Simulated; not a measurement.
# Valence band of Al₂Pt at several photon energies

Al₂Pt, cubic, space group Fm3̄m (No. 225), with a = 5.910 Å. An LDA calculation by the program (a plane-wave cutoff of 420 eV and 12 × 12 × 12 k-points); the density of states was taken on 18 × 18 × 18 k-points. Each shell's density of states is weighted with its atomic cross section and its angular factor (linearly polarised light, analyser at 0°) and broadened (Gaussian of 0.6 eV, Lorentzian of 0.05 eV growing by 0.05 eV per eV of depth).

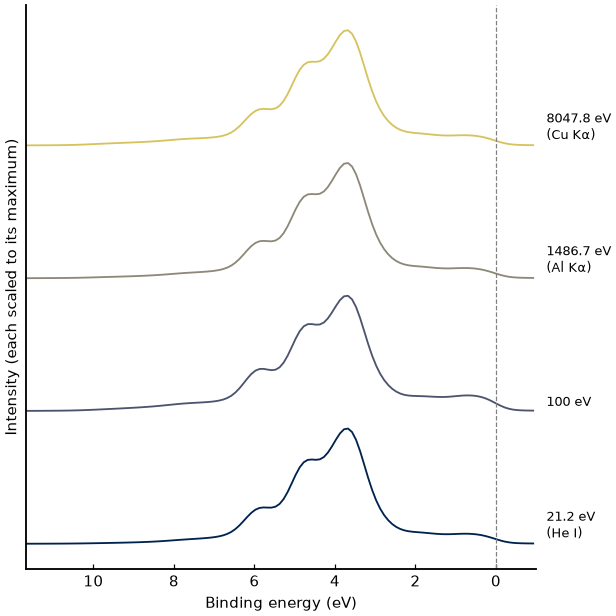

Shares of the plotted intensity:

| photon energy | Pt 5d (%) | Al 3p (%) | Al 3s (%) |
| --- | --- | --- | --- |
| 21.2 eV (He I) | 96 | 1 | 3 |
| 100 eV | 84 | 9 | 6 |
| 1486.7 eV (Al Kα) | 94 | 1 | 4 |
| 8047.8 eV (Cu Kα) | 92 | 0 | 3 |

The strongest peak in the plot stays near 3.7 eV at every photon energy.

The levels are Kohn–Sham ones, so measured peaks can lie elsewhere, and satellites and background are missing. Spin–orbit coupling is left out; with Pt it would split and shift some states.

Measured cost: 12 s on 2 threads of AMD EPYC 7R43 (Zen 3), shared host (SCF, bands and DOS, LDA, Al2Pt, 3 atoms, k-mesh 12×12×12, cutoff 420 eV, dense mesh 18×18×18).
